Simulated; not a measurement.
# Formation energy and levels of the complex V_Mg-V_O in MgO (Fm-3m)

Charge states of V_Mg-V_O in MgO (Fm-3m), set against the band edges. Model: a cell of 54 host atoms with 1 Mg and 1 O taken out.

Program: an electronic-structure code. Level of theory: place-levels on r2SCAN runs: charge-transition levels and formation energies with image-charge correction and potential alignment at the atomic sites; PAW set soft_1. Results are calculated unless marked as measured.

**What experiment says.**

“Electronic structure of alkaline earth and post-transition metal oxides” (2009, arxiv:0908.1581) quotes from earlier work for MgO, rocksalt (bulk crystal): band gap (literature experimental gap) 7.83 eV [Literature value based on experiment; other listed experimental values range from 7.7 to …].

Most raw output is cut from this account.

### Step 1. The starting structure

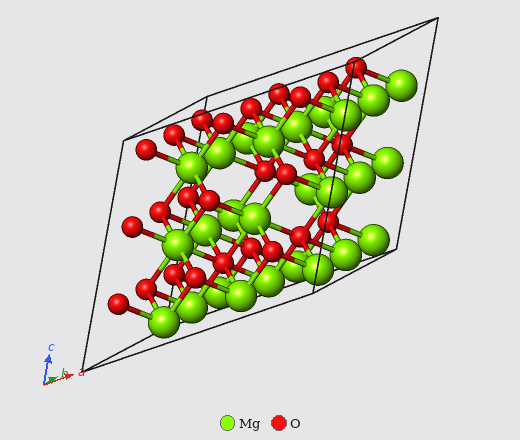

The cell as given, slightly off an axis (magnesium green, oxygen red).

The cell holds 52 atoms: 26 Mg and 26 O. Its edges and angles: a = 8.925 Å, b = 8.925 Å, c = 8.925 Å, α = 60.0°, β = 60.0°, γ = 60.0°. It derives from MgO (space group Fm-3m). Nearest the centre at fractional (0.583, 0.583, 0.417): Mg32 at 2.35 Å, Mg44 at 2.35 Å, Mg34 at 2.35 Å, O31 at 2.35 Å, Mg46 at 2.35 Å, O43 at 2.35 Å, O33 at 2.35 Å, O45 at 2.35 Å.

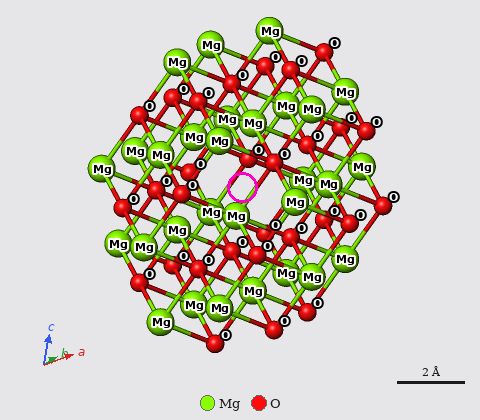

The atoms within 5 Å of the centre. A ring marks the centre wherever it is empty.

Screening for the image-charge correction: ε∞ = 3.24, ε0 = 10.37, from a response run on this crystal (DFPT, PBEsol) at that run's own cell.

The cell's shortest repeat is 8.9 Å.

### Step 2. What was run first

Levels follow from differences of total energies between charge states, each relaxed by itself.

Random displacements of about 0.05 Å break the site symmetry at the start, so that the relaxation can reach a distorted minimum if there is one. Forces are taken at one point at (¼, ¼, ¼). The cell holds 1 electron more than the neutral one, with a uniform background that keeps it neutral on the whole. The electron count is odd, so at least one spin is unpaired; this run locks the moment at 1 μB.

The sampling was tested on the host first: at the k-points planned (1x1x1 shifted 0.25 0.25 0.25) its energy lies 0.020 eV an atom from the dense-mesh value, under the bound of 0.02 eV set for this test; that bounds the host's error, not the defect's.

One state's input; the others differ in charge, spin, start and seed, and in occupations where the table says so.

qm1_M1.relax/input.yaml

```yaml
crystal:
  lattice:
    - [0.0, 6.31124291, 6.31124291]
    - [6.31124291, 0.0, 6.31124291]
    - [6.31124291, 6.31124291, 0.0]
  atoms:
    - { symbol: Mg, position: [0.0, 0.0, 0.0] }
    - { symbol: O, position: [0.16666667, 0.16666667, 0.16666667] }
[... 6 atom lines left out ...]
    - { symbol: Mg, position: [0.0, 0.33333333, 0.33333333] }
    - { symbol: O, position: [0.16666667, 0.5, 0.5] }
[... 5 atom lines left out ...]
    - { symbol: O, position: [0.16666667, 0.83333333, 0.5] }
[... 4 atom lines left out ...]
    - { symbol: Mg, position: [0.33333333, 0.0, 0.33333333] }
    - { symbol: O, position: [0.5, 0.16666667, 0.5] }
[... 3 atom lines left out ...]
    - { symbol: O, position: [0.5, 0.5, 0.16666667] }
[... 1 atom line left out ...]
    - { symbol: Mg, position: [0.33333333, 0.33333333, 0.66666667] }
    - { symbol: O, position: [0.5, 0.5, 0.83333333] }
[... 1 atom line left out ...]
    - { symbol: O, position: [0.5, 0.83333333, 0.16666667] }
    - { symbol: Mg, position: [0.33333333, 0.66666667, 0.33333333] }
    - { symbol: O, position: [0.5, 0.83333333, 0.5] }
    - { symbol: Mg, position: [0.33333333, 0.66666667, 0.66666667] }
[... 4 atom lines left out ...]
    - { symbol: O, position: [0.83333333, 0.16666667, 0.5] }
[... 3 atom lines left out ...]
    - { symbol: O, position: [0.83333333, 0.5, 0.16666667] }
    - { symbol: Mg, position: [0.66666667, 0.33333333, 0.33333333] }
    - { symbol: O, position: [0.83333333, 0.5, 0.5] }
    - { symbol: Mg, position: [0.66666667, 0.33333333, 0.66666667] }
[... 1 atom line left out ...]
    - { symbol: Mg, position: [0.66666667, 0.66666667, 0.0] }
    - { symbol: O, position: [0.83333333, 0.83333333, 0.16666667] }
[... 1 atom line left out ...]
    - { symbol: Mg, position: [0.66666667, 0.66666667, 0.66666667] }
    - { symbol: O, position: [0.83333333, 0.83333333, 0.83333333] }
  host:
    repeats: [3, 3, 3]
    atoms:
      - { symbol: Mg, position: [0.0, 0.0, 0.0] }
      - { symbol: O, position: [0.5, 0.5, 0.5] }
total_charge: -1
basis:
  ecutwfc: 500
  xc_grid: 2
hamiltonian:
  xc: r2scan
  pseudopotentials: { kind: paw, paw: { folder: soft_1 } }
kpoints:
  mp_grid: { grid: [1, 1, 1], shift: [0.25, 0.25, 0.25] }
magnetization:
  spin_polarized: true
  initial_magnetization: 1
  spin_locking: { lock_magnetization: hard }
scf:
  occupations: { method: fixed }
  max_iter: 60
output:
  forces: true
  charged_corrections:
    epsilon: 3.24
    static_epsilon: 10.37
    defect_position: [0.583333, 0.583333, 0.416667]
relax:
  f_tol: 0.02
  max_steps: 80
  random_displacement: { amplitude: 0.05, seed: 3367 }
checkpoint:
  write: "../qm1_M1.relax.run"
  compress: false
  write_wavefunctions: true
  write_every: 100000
```

Command:

```console
$ dft run input.yaml --threads 4 --pin off --max-ram 7536MiB --backend cpu --events-out ev --progress --plain --runs-dir out
```

The relaxed structure is kept and the sampling changed to a 2×2×2 shifted mesh.

The run of this state that the levels use, under r2SCAN:

qm1_M1.point/input.yaml

```yaml
crystal:
  checkpoint: "../qm1_M1.relax.run"
  host: checkpoint
total_charge: -1
basis:
  ecutwfc: 500
  xc_grid: 2
hamiltonian:
  xc: r2scan
  pseudopotentials: { kind: paw, paw: { folder: soft_1 } }
kpoints:
  mp_grid: { grid: [2, 2, 2], shift: [0.5, 0.5, 0.5] }
magnetization:
  spin_polarized: true
  initial_magnetization: 1
  spin_locking: { lock_magnetization: hard }
scf:
  occupations: { method: fermi_dirac, width: 0.01 }
  max_iter: 60
output:
  forces: true
  eigenvalues: true
  charged_corrections:
    epsilon: 3.24
    static_epsilon: 10.37
    defect_position: [0.583333, 0.583333, 0.416667]
  eigenstates: { localisation: true }
  populations: true
  efg: {}
checkpoint:
  read: "../qm1_M1.relax.run"
  write: "../qm1_M1.point.run"
  compress: false
  write_wavefunctions: false
  write_every: 100000
```

Relaxations under r2SCAN at one point at (¼, ¼, ¼); times on 4 threads of Intel Xeon Platinum 8259CL at 2.50GHz (Skylake/Cascade Lake), shared host:

```csv
charge,moment (μB),occupations,outcome,steps,largest displacement against the far atoms (Å),time
−1,1,fixed,converged,5,0.13,2.2 min
0,0,fixed,converged,5,0.19,60 s
0,2,fixed,converged,6,0.13,5 min
+1,1,fixed,converged,7,0.19,5.3 min
```

Single points under r2SCAN at a 2×2×2 shifted mesh; times on 4 threads of Intel Xeon Platinum 8259CL at 2.50GHz (Skylake/Cascade Lake), shared host:

```csv
charge,moment (μB),occupations,outcome,time
−1,1,fermi-dirac,converged,2.3 min
0,0,fermi-dirac,converged,62 s
0,2,fermi-dirac,converged,3.8 min
+1,1,fermi-dirac,converged,3.3 min
```

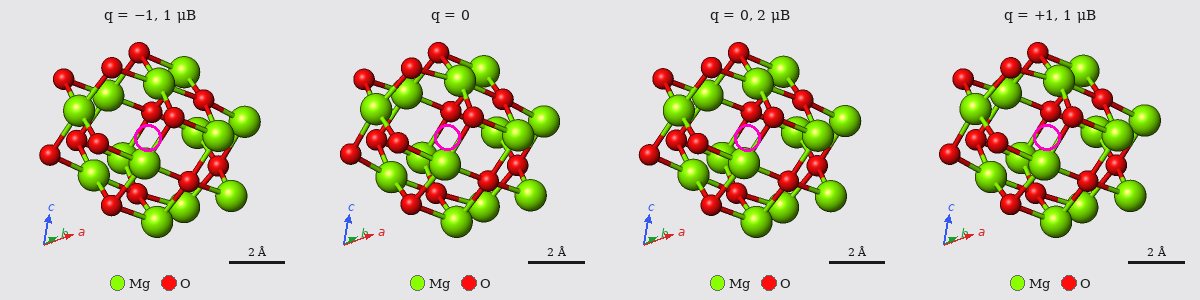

The structures near the centre after relaxation with r2SCAN, by charge. A ring marks the centre wherever it is empty.

Distances (Å) from the ideal centre to the nearest atoms after relaxation with r2SCAN:

```csv
charge,moment (μB),1.,2.,3.,4.,5.,6.
−1,1,Mg 2.40,Mg 2.41,Mg 2.41,Mg 2.41,O 2.46,O 2.46
0,0,O 2.45,O 2.45,O 2.46,O 2.46,Mg 2.49,Mg 2.50
0,2,Mg 2.40,Mg 2.40,Mg 2.40,Mg 2.41,O 2.45,O 2.45
+1,1,O 2.45,O 2.45,O 2.46,O 2.46,Mg 2.49,Mg 2.49
```

### Step 3. place-levels, r2SCAN

A charged cell interacts with its images and the background, and its potential has another zero than the host's. place-levels removes the first by a point-charge model, screened by the static dielectric constant since the ions have relaxed around the charge, and the second by comparing potentials at atoms far from the defect.

The host is a run of the defect-free crystal in the same cutoffs, grids and k-points, so that basis and sampling errors cancel in part in the differences. The host is run in a cell of 2 atoms on a matching mesh. Its band edges are searched through the zone by a band path, so the gap is smaller than, or equal to, that on the mesh. Chemical potentials are energies per atom of Mg (hcp) and O (O2 molecule), run with the same functional and cutoff.

levels.point.yaml

```yaml
host:
  run: host.point.run
states: [qm1_M1.point.run, q0.point.run, q0_M2.point.run, qp1_M1.point.run]
geometry_from:
  qm1_M1.point.run: qm1_M1.relax.run
  q0.point.run: q0.relax.run
  q0_M2.point.run: q0_M2.relax.run
  qp1_M1.point.run: qp1_M1.relax.run
chemical_potentials:
  Mg:
    energy: -1926.407918
    dataset: "<sha256 of the dataset>"
  O:
    energy: -565.989614
    dataset: <sha256 of the dataset>
epsilon: 3.24
static_epsilon: 10.37
vertical:
  - { from: qm1_M1.point.run, to: qm1_M1.point_neutral.run }
  - { from: qp1_M1.point.run, to: qp1_M1.point_neutral.run }
```

Command:

```console
$ dft place-levels levels.point.yaml -- --threads 4 --pin off --max-ram 7536MiB
```

The job ended after 0.81 s (4 threads of Intel Xeon Platinum 8259CL at 2.50GHz (Skylake/Cascade Lake), shared host).

Under r2SCAN the gap is 5.68 eV, (+1/0) -0.01 (outside the gap) (with band filling), (0/−1) 3.03 eV.

Levels between the charges placed, in eV above the valence top:

```csv
,gap (eV),(+1/0),(0/−1)
r2SCAN,5.68,-0.01,3.03
```

Corrections by state:

```csv
charge,moment (μB),image terms and alignment (eV),band filling (eV),ε used,"over the lowest of its charge, as the program ranks them, band filling apart (eV)"
+1,1.0,-0.322,-0.025,10.37,0.000
0,0.0,0.000,-,-,0.000
−1,1.0,0.750,-,10.37,0.000
0,2.0,0.000,-,-,2.660
```

The charged structures listed were also run neutral, and place-levels reads from each pair, by the potential or the spins, how wide the charge is by which they differ; that can be the carrier of either run.

```csv
charge,rms radius (Å),spread where it is widest against the cell (Å),wide from (Å),reading
+1,2.6,1.70,1.26,wide
−1,1.0,0.58,1.26,narrow
```

The neutral runs of these pairs need not share the spin of the lowest neutral state, and very wide values only mean spread over the cell.

From the program's caveats on the states, each cut to its opening words:

- charge +1 (1 μB): it parts from the run at its places by a charge that spreads by about 1.7 Å along one vector (1.3 Å or more is wide), by its potential at epsilon 3.24, taken [...]
- charge +1 (1 μB): a band-filling correction moves a carrier to the host's band edge, which changes its energy by -0.025 eV
- charge +1 (1 μB), 0, −1 (1 μB), 0 (2 μB): its alignment with the host at atomic sites is doubtful: the cell is too small to show whether the defect's potential has decayed: take a larger one
- charge +1 (1 μB): the host's ions (past the first shell or, of a walk that freed a part, those that it held) aren't shown at rest: they stand up to 0.151 Å off their sites, 0.98 [...]
- charge +1 (1 μB): the far atoms show a dipole or second moment of the defect's charge, for which the correction takes or leaves out 2.558 eV: further moments aren't read, and [...]
- charge +1 (1 μB), −1 (1 μB), 0 (2 μB): flagged: stability check not made
- charge 0: the far atoms show a dipole or second moment of the defect's charge, for which the correction takes or leaves out 5.35 eV: further moments aren't read, and the [...]
- charge −1 (1 μB): the far atoms show a dipole or second moment of the defect's charge, for which the correction takes or leaves out 2.863 eV: further moments aren't read, and [...]
- charge 0 (2 μB): the far atoms show a dipole or second moment of the defect's charge, for which the correction takes or leaves out 1.128 eV: further moments aren't read, and [...]
- charge 0 (2 μB): its moments are held at its close (magnetization.spin_locking), by a field of 1.208 eV a Bohr magneton, and its energy and levels are of the state that this [...]

The host's formation energy from the elements is -2.963 eV per atom; it sets how far the chemical potentials can move.

Limit set by the element alone; other compounds of these elements are not counted. Chemical potentials from the elements' reference states: Mg 0.00 eV, O -5.93 eV. Formation energies (Mg-rich), with the Fermi level at the valence top and at the conduction bottom (gap 5.68 eV):

```csv
charge,at valence top (eV),at conduction bottom (eV),correction included (eV)
+1,4.22,9.89,-0.35
0,4.21,4.21,0.00
−1,7.23,1.55,0.75
```

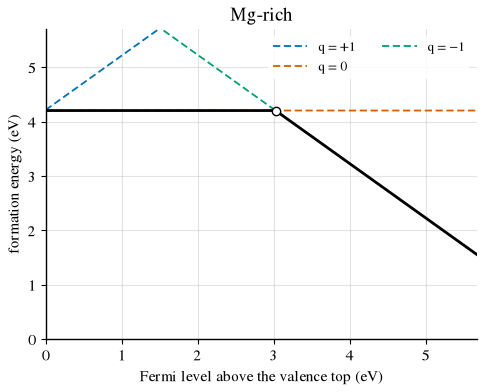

Formation energy against Fermi level; the thick line follows the lowest charge state and circles mark the transition levels.

Limit set by the element alone; other compounds of these elements are not counted. Chemical potentials from the elements' reference states: O 0.00 eV, Mg -5.93 eV. Formation energies (O-rich), with the Fermi level at the valence top and at the conduction bottom (gap 5.68 eV):

```csv
charge,at valence top (eV),at conduction bottom (eV),correction included (eV)
+1,4.22,9.89,-0.35
0,4.21,4.21,0.00
−1,7.23,1.55,0.75
```

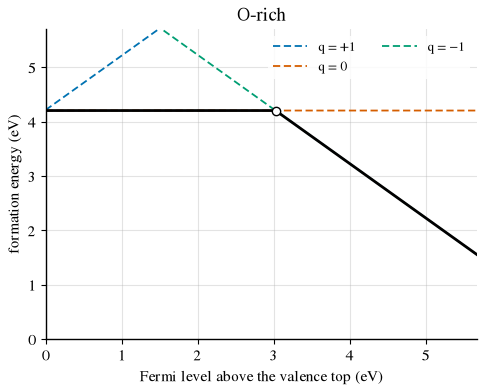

Formation energy against Fermi level; the thick line follows the lowest charge state and circles mark the transition levels.

The charge transition levels (eV, zero at the valence-band top of the host):

```csv
,conduction bottom,valence top
V_Mg-V_O,5.68,0.00
```

```csv
,level,energy (eV)
V_Mg-V_O,(+1/0),-0.01
V_Mg-V_O,(0/−1),3.03
```

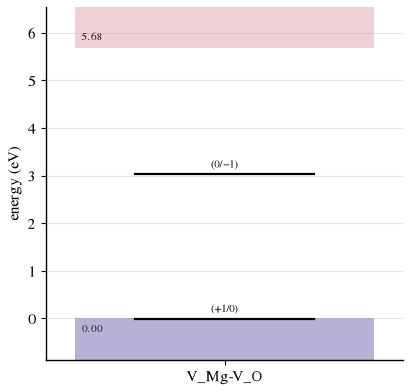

Charge transition levels. Shaded: valence and conduction bands.

### Step 4. The same at the relaxations' own k-points

The relaxations' own energies give the levels at their sampling, for comparison.

levels.relax_mesh.yaml

```yaml
host:
  run: host.relax.run
states: [qm1_M1.relax.run, q0.relax.run, q0_M2.relax.run, qp1_M1.relax.run]
chemical_potentials:
  Mg:
    energy: -1926.407918
    dataset: "<sha256 of the dataset>"
  O:
    energy: -565.989614
    dataset: <sha256 of the dataset>
```

Command:

```console
$ dft place-levels levels.relax_mesh.yaml -- --threads 4 --pin off --max-ram 7536MiB
```

It took 0.25 s on 4 threads.

Levels between neighbouring charges, in eV above the valence top:

```csv
,gap (eV),(+1/0),(0/−1)
"one point at (¼, ¼, ¼)",5.66,0.00,2.84
a 2×2×2 shifted mesh,5.68,-0.01,3.03
```

Going from one point at (¼, ¼, ¼) to a 2×2×2 shifted mesh moves the levels that carry no band-filling term by up to 0.19 eV and formation energies against the elements by up to 0.28 eV; band-filling terms, which differ between samplings, are in these energies.

### Step 5. Placing the levels, PBEsol

PBEsol on the same structure is run to see how far the result rests on the functional, though not on the errors that semilocal functionals share; the sampling changes too, to one point at (¼, ¼, ¼), so differences hold both changes.

qm1_M1.pbesol/input.yaml

```yaml
crystal:
  checkpoint: "../qm1_M1.relax.run"
  host: checkpoint
total_charge: -1
basis:
  ecutwfc: 420
  xc_grid: 2
hamiltonian:
  xc: pbesol
  pseudopotentials: { kind: paw, paw: { folder: soft_1 }, xc_functional: pbe }
kpoints:
  mp_grid: { grid: [1, 1, 1], shift: [0.25, 0.25, 0.25] }
magnetization:
  spin_polarized: true
  initial_magnetization: 1
  spin_locking: { lock_magnetization: hard }
scf:
  occupations: { method: fermi_dirac, width: 0.01 }
  max_iter: 60
output:
  forces: true
  eigenvalues: true
  charged_corrections:
    epsilon: 3.24
    static_epsilon: 10.37
    defect_position: [0.583333, 0.583333, 0.416667]
checkpoint:
  write: "../qm1_M1.pbesol.run"
  compress: false
  write_wavefunctions: false
  write_every: 100000
```

Run time: 22 s. Hardware: 4 threads; peak memory 1.6 GiB.

levels.pbesol.yaml

```yaml
host:
  run: host.pbesol.run
states: [qm1_M1.pbesol.run, q0.pbesol.run, q0_M2.pbesol.run, qp1_M1.pbesol.run]
geometry_from:
  qm1_M1.pbesol.run: qm1_M1.relax.run
  q0.pbesol.run: q0.relax.run
  q0_M2.pbesol.run: q0_M2.relax.run
  qp1_M1.pbesol.run: qp1_M1.relax.run
chemical_potentials:
  Mg:
    energy: -1912.054729
    dataset: "<sha256 of the dataset>"
  O:
    energy: -558.291301
    dataset: <sha256 of the dataset>
```

Command:

```console
$ dft place-levels levels.pbesol.yaml -- --threads 4 --pin off --max-ram 7536MiB
```

The job ended after 0.48 s (4 threads).

Under PBEsol the gap is 4.65 eV, (+1/0) 0.00 (with band filling), (0/−1) 2.57 eV.

### Step 6. Another choice

The levels are placed again with one choice changed, to see how much they rest on it.

levels.try0.yaml is levels.point.yaml with these lines changed:

```diff
-epsilon: 3.24
-static_epsilon: 10.37
+epsilon: 1.0001
+static_epsilon: 1.0001
```

Command:

```console
$ dft place-levels levels.try0.yaml -- --threads 4 --pin off --max-ram 7536MiB
```

The job ended after 0.82 s (4 threads of Intel Xeon Platinum 8259CL at 2.50GHz (Skylake/Cascade Lake), shared host).

The change: no screening of the image charge.

Levels in eV above the valence top; the changed ones are not the defect's:

```csv
,gap (eV),(+1/0),(0/−1)
changed,5.68,-0.01,4.56
as set up,5.68,-0.01,3.03
```

The largest shift is 1.54 eV, band-filling terms included.

### Step 7. Cost and result

Levels between neighbouring charges, in eV above each run's own valence top:

```csv
,gap (eV),(+1/0),(0/−1),CPU time a state at this stage (restarts are quicker than cold starts)
"r2SCAN, 2×2×2 shifted mesh",5.68,-0.01,3.03,9.9 min
"PBEsol on r2SCAN structures, (¼, ¼, ¼)",4.65,0.00,2.57,89 s
```

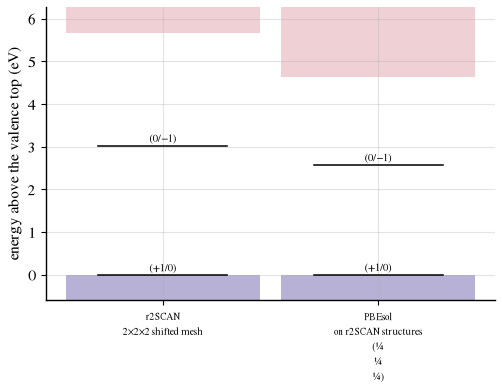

Levels between stable charges at each rung, each against its own band edges (shaded).

### Step 8. Summary of results

| Property | Result |
| --- | --- |
| gap of the host | 5.68 eV (r2SCAN) |
| level (plus 1/0) | 0.01 eV below the valence top (-0.03 eV above the valence top without the band-filling term) |
| level (0/minus 1) | 3.03 eV above the valence top |
| lowest of the charges placed, just above the valence top (0.02 eV) | 0 |
| lowest of the charges placed, just below the conduction bottom (0.02 eV) | −1 |
| lowest formation energy at mid-gap of the charges run, Mg-rich | 4.21 eV |
| lowest formation energy at mid-gap of the charges run, O-rich | 4.21 eV |

Of the charges placed (−1, 0 and +1), the lowest changes at 3.03 eV (0/−1) above the valence top, in a gap of 5.68 eV. Charges below −1 were not placed, so these runs say nothing of levels that involve them. States placed: +1 at 1 μB; 0 at 0 μB and 2 μB; −1 at 1 μB. Other spin states or structures, where not listed, weren't placed. The program finds carriers beyond a band edge of the host and adds a band-filling term at charge +1 (-0.03 eV); steps to such a charge show no bound level, and a defect level inside a band would be read the same way. Going from one point at (¼, ¼, ¼) to a 2×2×2 shifted mesh moves the levels that carry no band-filling term by up to 0.19 eV and formation energies against the elements by up to 0.28 eV; band-filling terms, which differ between samplings, are in these energies. The program doubts the alignment of potentials for at least one state, a sign that the cell is small. Limits: the images are only 8.9 Å apart; r2SCAN makes the gap too small and tends to spread out bound carriers; where a gas molecule sets a chemical potential or the host's formation energy, its binding is uncorrected; force components of up to 0.20 eV/Å remain in a run at the final settings.

Comparison with the measured values:

| quantity | measured | PBEsol | r2SCAN |
| --- | --- | --- | --- |
| band gap (least gap of the host) (eV) | 7.83 | 4.65 (-3.18 eV) | 5.68 (-2.15 eV) |

Measured values from arxiv:0908.1581 (2009).

**Verdict.** For the band gap, of the levels listed nearest comes r2SCAN (-2.15 eV, a clear miss) and farthest PBEsol (-3.18 eV, a clear miss). Local and semilocal functionals usually give gaps below the measured ones. Zero-point and thermal motion shift the measured gap.

[Logs are printed without paths, hosts, clocks, repeated set-up lines and the standing remarks that a program may print on its own settings, such as how far it seeks lower states.]

[Hosts, paths, dates, database ids (printed as entryN), source tags and the programs' standing remarks are cut or masked in the printed files.]

[Where a table of states has a column of steps, it counts the stored structures, which are thinned; the runs took as many ionic steps or more.]

[A defect's name tells the site on which it was built; relaxed atoms can leave that site.]

[For some hosts the program warned that the k-mesh of the response run may be too coarse for force constants and the static dielectric constant; such warnings are not shown here.]
